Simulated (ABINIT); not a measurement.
# AlN (scaled on purpose to 1.08 of the tabulated volume): electron–phonon self-energy of the band edges in ABINIT

How far do phonons shift the band edges of AlN (scaled on purpose to 1.08 of the tabulated volume), and how fast does the sum over wavevectors converge?

Calculated with ABINIT 10.8.3; DFT LDA, scalar-relativistic, plane waves, PseudoDojo norm-conserving pseudopotentials.

## Step 1: The starting structure

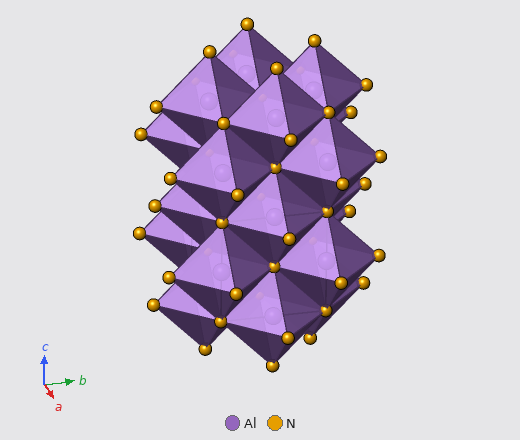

Start, viewed slightly off an axis; aluminium purple, nitrogen orange. 1×1×2 cells are drawn. This picture shows the conventional cell, with its axes. Some periodic images of atoms are drawn too.

## Step 2: Ground state

The ground state, with its potential written out for the Sternheimer part of the self-energy.

Input file gs.abi:

```
# ground state
tolvrs 1.0d-16
prtden 1
prtwf 1

# basis, mesh and filling
ecut 42.0
ngkpt 8 8 8
nshiftk 1
shiftk 0.0 0.0 0.0
istwfk *1
occopt 1
nband 4
nstep 100
diemac 9.0
prtebands 0
prtgsr 0

# cell and atoms
acell 5.578489927 5.578489927 5.578489927
rprim 
    -0.7071067812 0.0 0.7071067812
    0.0 0.7071067812 0.7071067812
    -0.7071067812 0.7071067812 0.0
ntypat 2
znucl 13 7
natom 2
typat 1 2
xred 
    0.5 0.5 0.5
    0.0 0.0 0.0
pp_dirpath "./pseudo"
pseudos "Al.upf, N.upf"

prtpot 1
```

On the command line:

```console
$ OMP_NUM_THREADS=1 mpirun -n 4 abinit gs.abi > gs.log
```

Numbers of over 12 decimals in the logs are rounded to 6 here.

The log of the run:

```text
- input  file    -> gs.abi
- output file    -> gs.abo
- root for input  files -> gsi
- root for output files -> gso

 Symmetries : space group Fm -3 m (#225); Bravais cF (face-center cubic)
================================================================================
 Values of the parameters that define the memory need of the present run
     intxc =       0    ionmov =       0      iscf =       7    lmnmax =       6
     lnmax =       6     mgfft =      36  mpssoang =       3    mqgrid =    3001
[...]
0.04688    0.09375    0.04688    0.02344    0.01172
           xangst     -2.0873861043E+00  2.0873861043E+00  2.0873861043E+00
[...]
xcart     -3.9445880562E+00  3.9445880562E+00  3.9445880562E+00
                       0.0000000000E+00  0.0000000000E+00  0.0000000000E+00
             xred      5.0000000000E-01  5.0000000000E-01  5.0000000000E-01
                       0.0000000000E+00  0.0000000000E+00  0.0000000000E+00
            znucl       13.00000    7.00000

================================================================================
[key lines of the parts left out:]
pressure_GPa:  -2.6987E+01
```

It took 4.3 s on 4 MPI ranks of Arm Neoverse V1, shared host; peak memory 0.07 GiB.

Numbers from this step:

```yaml
free_energy: -349.1001 eV
volume_per_atom: 9.095 Å³
pressure: -26.99 GPa
```

The run ends at a pressure of -26.99 GPa.

## Step 3: Phonons and first-order potentials

Phonons and first-order potentials on the 4×4×4 mesh, with the field response for the long-range dipole terms.

Input file dfpt.abi:

```
ndtset 9

# common to the responses
getwfk_filepath "gso_WFK"
nqpt 1
kptopt 3
rfphon 1
rfatpol 1 2
rfdir 1 1 1
tolvrs 1.0d-08
prtpot 1
prtwf 0
prepgkk 0

# d/dk
qpt1 0.0 0.0 0.0
kptopt1 2
rfphon1 0
rfelfd1 2
iscf1 -3
tolvrs1 0.0
tolwfr1 1.0d-18
prtwf1 1
prtpot1 0

# zone centre: displacements and field
qpt2 0.0 0.0 0.0
kptopt2 2
rfelfd2 3
getddk2 1

# the other wavevectors
qpt3 0.25 0.0 0.0
qpt4 0.5 0.0 0.0
qpt5 0.25 0.25 0.0
qpt6 0.5 0.25 0.0
qpt7 -0.25 0.25 0.0
qpt8 0.5 0.5 0.0
qpt9 -0.25 0.5 0.25
getwfq_filepath3 "gso_WFK"
getwfq_filepath4 "gso_WFK"
getwfq_filepath5 "gso_WFK"
getwfq_filepath6 "gso_WFK"
getwfq_filepath7 "gso_WFK"
getwfq_filepath8 "gso_WFK"
getwfq_filepath9 "gso_WFK"

# basis, mesh and filling
ecut 42.0
ngkpt 8 8 8
nshiftk 1
shiftk 0.0 0.0 0.0
istwfk *1
occopt 1
nband 4
nstep 100
diemac 9.0
prtebands 0
prtgsr 0

# cell and atoms
acell 5.578489927 5.578489927 5.578489927
rprim 
    -0.7071067812 0.0 0.7071067812
    0.0 0.7071067812 0.7071067812
    -0.7071067812 0.7071067812 0.0
ntypat 2
znucl 13 7
natom 2
typat 1 2
xred 
    0.5 0.5 0.5
    0.0 0.0 0.0
pp_dirpath "./pseudo"
pseudos "Al.upf, N.upf"
```

On the command line:

```console
$ OMP_NUM_THREADS=1 mpirun -n 4 abinit dfpt.abi > dfpt.log
```

The log of the run:

```text
- input  file    -> dfpt.abi
- output file    -> dfpt.abo
- root for input  files -> dfpti
- root for output files -> dfpto

 DATASET    1 : space group Fm -3 m (#225); Bravais cF (face-center cubic)
================================================================================
 Values of the parameters that define the memory need for DATASET  1 (RF).
     intxc =       0      iscf =      -3    lmnmax =       6     lnmax =       6
     mgfft =      36  mpssoang =       3    mqgrid =    3001     natom =       2
[...]
[...]
                       outvars : Printing only first  50 k-points.
           xangst     -2.0873861043E+00  2.0873861043E+00  2.0873861043E+00
[...]
xcart     -3.9445880562E+00  3.9445880562E+00  3.9445880562E+00
                       0.0000000000E+00  0.0000000000E+00  0.0000000000E+00
             xred      5.0000000000E-01  5.0000000000E-01  5.0000000000E-01
                       0.0000000000E+00  0.0000000000E+00  0.0000000000E+00
            znucl       13.00000    7.00000

================================================================================
```

The job ended after 12 min (4 MPI ranks; peak memory 0.13 GiB; 47 min of CPU time).

ε∞:

```
5.46 0.00 0.00
0.00 5.46 0.00
0.00 0.00 5.46
```

The ε∞ is isotropic, 5.46.

## Step 4: Bands for the sum, k-mesh 4×4×4

The sum over wavevectors needs wavefunctions at k + q, with a few empty bands.

Input file nscf4_14.abi:

```
# bands on the mesh of the sum
iscf -2
getden_filepath "gso_DEN"
tolwfr 1.0d-16
nbdbuf 4
prtwf 1

# basis, mesh and filling
ecut 42.0
ngkpt 4 4 4
nshiftk 1
shiftk 0.0 0.0 0.0
istwfk *1
occopt 1
nband 18
nstep 100
diemac 9.0
prtebands 0
prtgsr 0

# cell and atoms
acell 5.578489927 5.578489927 5.578489927
rprim 
    -0.7071067812 0.0 0.7071067812
    0.0 0.7071067812 0.7071067812
    -0.7071067812 0.7071067812 0.0
ntypat 2
znucl 13 7
natom 2
typat 1 2
xred 
    0.5 0.5 0.5
    0.0 0.0 0.0
pp_dirpath "./pseudo"
pseudos "Al.upf, N.upf"
```

On the command line:

```console
$ OMP_NUM_THREADS=1 mpirun -n 4 abinit nscf4_14.abi > nscf4_14.log
```

The log of the run:

```text
- input  file    -> nscf4_14.abi
- output file    -> nscf4_14.abo
- root for input  files -> nscf4_14i
- root for output files -> nscf4_14o

 Symmetries : space group Fm -3 m (#225); Bravais cF (face-center cubic)
================================================================================
 Values of the parameters that define the memory need of the present run
     intxc =       0    ionmov =       0      iscf =      -2    lmnmax =       6
     lnmax =       6     mgfft =      36  mpssoang =       3    mqgrid =    3001
[...]
typat      1  2
              wtk        0.01563    0.12500    0.06250    0.09375    0.37500    0.18750
                         0.04688    0.09375
           xangst     -2.0873861043E+00  2.0873861043E+00  2.0873861043E+00
[...]
xcart     -3.9445880562E+00  3.9445880562E+00  3.9445880562E+00
                       0.0000000000E+00  0.0000000000E+00  0.0000000000E+00
             xred      5.0000000000E-01  5.0000000000E-01  5.0000000000E-01
                       0.0000000000E+00  0.0000000000E+00  0.0000000000E+00
            znucl       13.00000    7.00000

================================================================================
```

It took 3.4 s on 4 MPI ranks; peak memory 0.07 GiB; 13 s of CPU time.

This step gave:

```
gap on the mesh of this run : 3.609 eV
```

## Step 5: Self-energy, k-mesh 4×4×4, fine mesh 4×4×4

The Fan–Migdal and Debye–Waller terms at the band edges. High empty bands enter by the Sternheimer equation, and the divergence of polar coupling at the zone centre is integrated analytically.

Input file eph_q4.abi:

```
# electron-phonon self-energy
optdriver 7
eph_task 4
getddb_filepath "merged_DDB"
getdvdb_filepath "merged_DVDB"
getwfk_filepath "nscf4_14o_WFK"
getpot_filepath "gso_POT"
ddb_ngqpt 4 4 4
eph_ngqpt_fine 4 4 4
eph_stern 1
eph_intmeth 1
zcut 0.01 eV
tmesh 0.0 100.0 9
gw_qprange 0
symsigma 1
eph_frohl_ntheta 12
nfreqsp 241
freqspmax 2.4 eV
prtphdos 0
mixprec 1
boxcutmin 1.1
tolwfr 1.0d-14

# basis, mesh and filling
ecut 42.0
ngkpt 4 4 4
nshiftk 1
shiftk 0.0 0.0 0.0
istwfk *1
occopt 1
nband 14
nstep 100
diemac 9.0
prtebands 0
prtgsr 0

# cell and atoms
acell 5.578489927 5.578489927 5.578489927
rprim 
    -0.7071067812 0.0 0.7071067812
    0.0 0.7071067812 0.7071067812
    -0.7071067812 0.7071067812 0.0
ntypat 2
znucl 13 7
natom 2
typat 1 2
xred 
    0.5 0.5 0.5
    0.0 0.0 0.0
pp_dirpath "./pseudo"
pseudos "Al.upf, N.upf"
```

Input file mrgddb.in:

```
merged_DDB
merged
8
dfpto_DS2_DDB
dfpto_DS3_DDB
dfpto_DS4_DDB
dfpto_DS5_DDB
dfpto_DS6_DDB
dfpto_DS7_DDB
dfpto_DS8_DDB
dfpto_DS9_DDB
```

Input file mrgdv.in:

```
merged_DVDB
merged
28
dfpto_DS2_POT1
dfpto_DS2_POT4
dfpto_DS3_POT1
dfpto_DS3_POT2
dfpto_DS3_POT4
dfpto_DS3_POT5
dfpto_DS4_POT1
dfpto_DS4_POT2
dfpto_DS4_POT4
dfpto_DS4_POT5
dfpto_DS5_POT1
dfpto_DS5_POT4
dfpto_DS6_POT1
dfpto_DS6_POT2
dfpto_DS6_POT3
dfpto_DS6_POT4
dfpto_DS6_POT5
dfpto_DS6_POT6
dfpto_DS7_POT1
dfpto_DS7_POT3
dfpto_DS7_POT4
dfpto_DS7_POT6
dfpto_DS8_POT1
dfpto_DS8_POT4
dfpto_DS9_POT1
dfpto_DS9_POT2
dfpto_DS9_POT4
dfpto_DS9_POT5
```

On the command line:

```console
$ OMP_NUM_THREADS=1 mpirun -n 4 abinit eph_q4.abi > eph_q4.log
```

The log of the run:

```text
- input  file    -> eph_q4.abi
- output file    -> eph_q4.abo
- root for input  files -> eph_q4i
- root for output files -> eph_q4o

 Symmetries : space group Fm -3 m (#225); Bravais cF (face-center cubic)
================================================================================
 Values of the parameters that define the memory need of the present run
     intxc =       0    ionmov =       0      iscf =       7    lmnmax =       6
     lnmax =       6     mgfft =      18  mpssoang =       3    mqgrid =    3001
[...]
tolwfr      1.00000000E-14
            tmesh      0.00000000E+00  1.00000000E+02  9.00000000E+00
            typat      1  2
           xangst     -2.0873861043E+00  2.0873861043E+00  2.0873861043E+00
[...]
xcart     -3.9445880562E+00  3.9445880562E+00  3.9445880562E+00
                       0.0000000000E+00  0.0000000000E+00  0.0000000000E+00
             xred      5.0000000000E-01  5.0000000000E-01  5.0000000000E-01
                       0.0000000000E+00  0.0000000000E+00  0.0000000000E+00
             zcut      3.67493222E-04 Hartree
            znucl       13.00000    7.00000

================================================================================
```

Run time: 4.1 s. Hardware: 4 MPI ranks; peak memory 0.08 GiB.

Bands 1 to 4 are filled. Self energy, by row:

```csv
T (K),k1,k2,k3,band,E_KS (eV),E_QP (eV),E_QP - E_KS (eV),Re Sigma(E_KS) (eV),Im Sigma(E_KS) (eV),Z,Fan-Migdal (eV),Debye-Waller (eV)
0,0,0,0,2,8.3,8.579,0.28,0.314,-0.001,0.892,-2.975,3.288
0,0,0,0,3,8.3,8.579,0.28,0.314,-0.001,0.892,-2.975,3.288
0,0,0,0,4,8.3,8.579,0.28,0.314,-0.001,0.892,-2.975,3.288
0,0,0,0,5,12.76,12.37,-0.383,-0.394,0,0.971,-0.789,0.395
300,0,0,0,2,8.3,8.573,0.273,0.317,-0.002,0.861,-4.137,4.455
300,0,0,0,3,8.3,8.573,0.273,0.317,-0.002,0.861,-4.137,4.455
300,0,0,0,4,8.3,8.573,0.273,0.317,-0.002,0.861,-4.137,4.455
300,0,0,0,5,12.76,12.34,-0.421,-0.435,0,0.966,-0.991,0.556
600,0,0,0,2,8.3,8.568,0.268,0.34,-0.003,0.789,-6.98,7.32
600,0,0,0,3,8.3,8.568,0.268,0.34,-0.003,0.789,-6.98,7.32
600,0,0,0,4,8.3,8.568,0.268,0.34,-0.003,0.789,-6.98,7.32
600,0,0,0,5,12.76,12.24,-0.514,-0.542,-0.001,0.948,-1.47,0.928
0,0.5,0.5,0,3,5.735,5.951,0.216,0.238,-0.001,0.908,-2.006,2.244
0,0.5,0.5,0,4,5.735,5.951,0.216,0.238,-0.001,0.908,-2.006,2.244
0,0.5,0.5,0,5,11.91,11.62,-0.288,-0.296,0,0.973,-0.445,0.149
300,0.5,0.5,0,3,5.735,5.938,0.203,0.229,-0.001,0.884,-2.816,3.046
300,0.5,0.5,0,4,5.735,5.938,0.203,0.229,-0.001,0.884,-2.816,3.046
300,0.5,0.5,0,5,11.91,11.61,-0.295,-0.306,0,0.964,-0.56,0.254
600,0.5,0.5,0,3,5.735,5.911,0.177,0.213,-0.002,0.829,-4.795,5.008
600,0.5,0.5,0,4,5.735,5.911,0.177,0.213,-0.002,0.829,-4.795,5.008
600,0.5,0.5,0,5,11.91,11.6,-0.314,-0.333,-0.001,0.943,-0.787,0.454
```

Non-adiabatic Allen-Heine-Cardona theory, fixed cell. Shift of the fundamental gap, on the mass shell against temperature:

```csv
temperature (K),"shift of the fundamental gap, on the mass shell (meV)"
0,-610
100,-610
200,-614
300,-623
400,-637
500,-654
600,-673
700,-693
800,-713
```

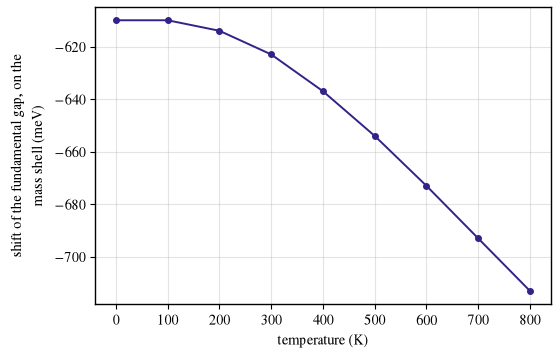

Shift of the fundamental gap, on the mass shell, plotted against temperature.

## Step 6: The electron–phonon self-energy, k-mesh 8×8×8, fine mesh 8×8×8

A denser mesh for the sum, with the potentials interpolated from the coarse one.

eph_q8.abi, as its differences from eph_q4.abi of step 5:

```diff
@@ -5,6 +5,6 @@
 getdvdb_filepath "merged_DVDB"
-getwfk_filepath "nscf4_14o_WFK"
+getwfk_filepath "nscf8_14o_WFK"
 getpot_filepath "gso_POT"
 ddb_ngqpt 4 4 4
-eph_ngqpt_fine 4 4 4
+eph_ngqpt_fine 8 8 8
 eph_stern 1
@@ -25,3 +25,3 @@
 ecut 42.0
-ngkpt 4 4 4
+ngkpt 8 8 8
 nshiftk 1
```

On the command line:

```console
$ OMP_NUM_THREADS=1 mpirun -n 4 abinit eph_q8.abi > eph_q8.log
```

The log of the run:

```text
- input  file    -> eph_q8.abi
- output file    -> eph_q8.abo
- root for input  files -> eph_q8i
- root for output files -> eph_q8o

 Symmetries : space group Fm -3 m (#225); Bravais cF (face-center cubic)
================================================================================
 Values of the parameters that define the memory need of the present run
     intxc =       0    ionmov =       0      iscf =       7    lmnmax =       6
     lnmax =       6     mgfft =      18  mpssoang =       3    mqgrid =    3001
[...]
tolwfr      1.00000000E-14
            tmesh      0.00000000E+00  1.00000000E+02  9.00000000E+00
            typat      1  2
           xangst     -2.0873861043E+00  2.0873861043E+00  2.0873861043E+00
[...]
xcart     -3.9445880562E+00  3.9445880562E+00  3.9445880562E+00
                       0.0000000000E+00  0.0000000000E+00  0.0000000000E+00
             xred      5.0000000000E-01  5.0000000000E-01  5.0000000000E-01
                       0.0000000000E+00  0.0000000000E+00  0.0000000000E+00
             zcut      3.67493222E-04 Hartree
            znucl       13.00000    7.00000

================================================================================
```

Run time: 8.4 s. Hardware: 4 MPI ranks; peak memory 0.08 GiB.

Bands 1 to 4 are filled; E_QP and Z are left blank where the level sits near a pole and the linearised equation fails. Self energy, by row:

```csv
T (K),k1,k2,k3,band,E_KS (eV),E_QP (eV),E_QP - E_KS (eV),Re Sigma(E_KS) (eV),Im Sigma(E_KS) (eV),Z,Fan-Migdal (eV),Debye-Waller (eV)
0,0,0,0,2,8.3,8.472,0.173,0.22,-0.003,0.786,-3.111,3.331
0,0,0,0,3,8.3,8.472,0.173,0.22,-0.003,0.786,-3.111,3.331
0,0,0,0,4,8.3,8.472,0.173,0.22,-0.003,0.786,-3.111,3.331
0,0,0,0,5,12.76,12.47,-0.281,-0.298,-0.011,0.943,-0.699,0.401
300,0,0,0,2,8.3,8.462,0.163,0.231,-0.004,0.704,-4.426,4.658
300,0,0,0,3,8.3,8.462,0.163,0.231,-0.004,0.704,-4.426,4.658
300,0,0,0,4,8.3,8.462,0.163,0.231,-0.004,0.704,-4.426,4.658
300,0,0,0,5,12.76,12.4,-0.36,-0.345,-0.014,1.041,-0.928,0.583
600,0,0,0,2,8.3,8.444,0.144,0.287,-0.01,0.503,-7.431,7.718
600,0,0,0,3,8.3,8.444,0.144,0.287,-0.01,0.503,-7.431,7.718
600,0,0,0,4,8.3,8.444,0.144,0.287,-0.01,0.503,-7.431,7.718
600,0,0,0,5,12.76,-,-,-0.467,-0.023,-,-1.448,0.981
0,0.5,0.5,0,3,5.735,-,-,-0.023,-0.16,-,-2.297,2.274
0,0.5,0.5,0,4,5.735,-,-,-0.023,-0.16,-,-2.297,2.274
0,0.5,0.5,0,5,11.91,11.73,-0.181,-0.189,0,0.957,-0.342,0.153
300,0.5,0.5,0,3,5.735,-,-,-0.045,-0.168,-,-3.23,3.185
300,0.5,0.5,0,4,5.735,-,-,-0.045,-0.168,-,-3.23,3.185
300,0.5,0.5,0,5,11.91,11.71,-0.193,-0.204,-0.001,0.946,-0.474,0.27
600,0.5,0.5,0,3,5.735,-,-,-0.1,-0.201,-,-5.381,5.281
600,0.5,0.5,0,4,5.735,-,-,-0.1,-0.201,-,-5.381,5.281
600,0.5,0.5,0,5,11.91,11.68,-0.224,-0.244,-0.001,0.919,-0.729,0.486
```

Non-adiabatic Allen-Heine-Cardona theory, fixed cell. Shift of the fundamental gap, on the mass shell against temperature:

```csv
temperature (K),"shift of the fundamental gap, on the mass shell (meV)"
0,-409
100,-411
200,-418
300,-435
400,-462
500,-494
600,-531
700,-570
800,-610
```

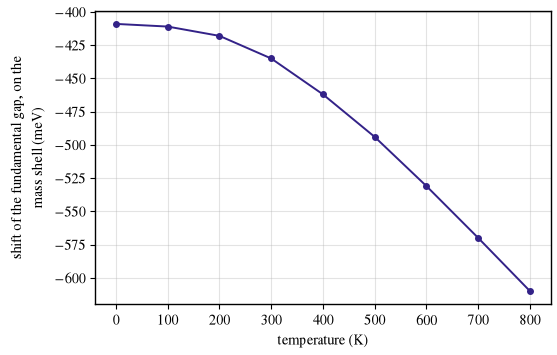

Shift of the fundamental gap, on the mass shell, plotted against temperature.

On the mass shell the zero-point shift moves by +201 meV from the mesh before.

(Part 1 of 2 ends here.)

[Launcher and loader lines and one remark on files are left out of these logs.]

[Logs are printed without paths, hosts, clocks, repeated set-up lines and the standing remarks that a program may print on its own settings, such as how far it seeks lower states.]

[Hosts, paths, dates, database ids (printed as entryN), source tags and the programs' standing remarks are cut or masked in the printed files.]
